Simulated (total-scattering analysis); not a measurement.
# Heat capacity and thermal expansion of spinel CoAl₂O₄

448 atoms of spinel CoAl₂O₄ were heated step by step at zero pressure. The method: classical molecular dynamics, Morse and Coulomb pair potential with partial charges (Pedone, Malavasi, Menziani, Cormack and Segre, J. Phys. Chem. B 110, 11780 (2006)). Each point is an average over 5.2 ps; the energy holds the mean potential energy and 3/2 kT of motion.

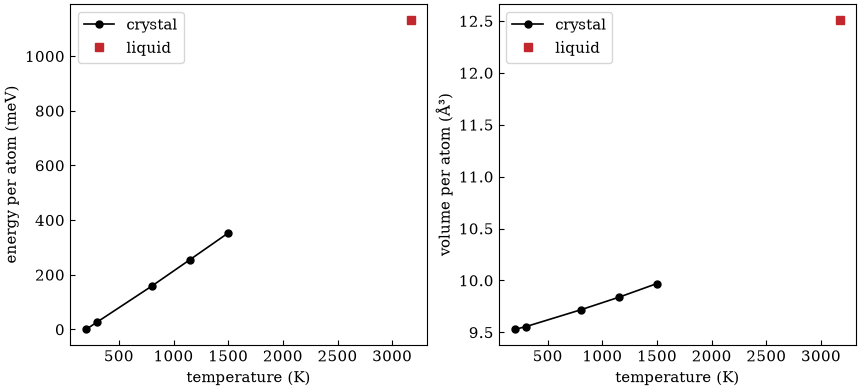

In the crystal the energy rises in a nearly straight line. Up to 800 K its slope is 3.06 k per atom (k is Boltzmann's constant). Classical mechanics gives 3 k for atoms on harmonic springs, half in motion and half in the springs: the rule of Dulong and Petit. Quantum effects, which this run leaves out, would lower it at low temperature. The volume per atom grows with it. A straight line up to 800 K means a linear expansion coefficient of 11 × 10⁻⁶ per K (a third of the relative slope of the volume). That is this potential's value, not a measured one. The crystal still holds at 1500 K, and the run at 3170 K is liquid. A periodic crystal has no surface where melting could begin and overheats, so these runs only say that the potential's melting point lies below 3170 K.

| T (K) | state | energy from the first point (meV/atom) | volume (Å³/atom) |
| --- | --- | --- | --- |
| 200 | crystal | 0.0 | 9.528 |
| 300 | crystal | 26.5 | 9.555 |
| 800 | crystal | 158.2 | 9.716 |
| 1150 | crystal | 255.1 | 9.838 |
| 1500 | crystal | 352.7 | 9.970 |
| 3170 | liquid | 1133.4 | 12.513 |

Values given without a source come from calculations.

Cost of the run (LAMMPS, dynamics of 58181 steps in all, Al2CoO4, 448 atoms): 2.2 min of wall time on 1 thread of Intel Xeon Platinum 8488C (Sapphire Rapids), shared host.
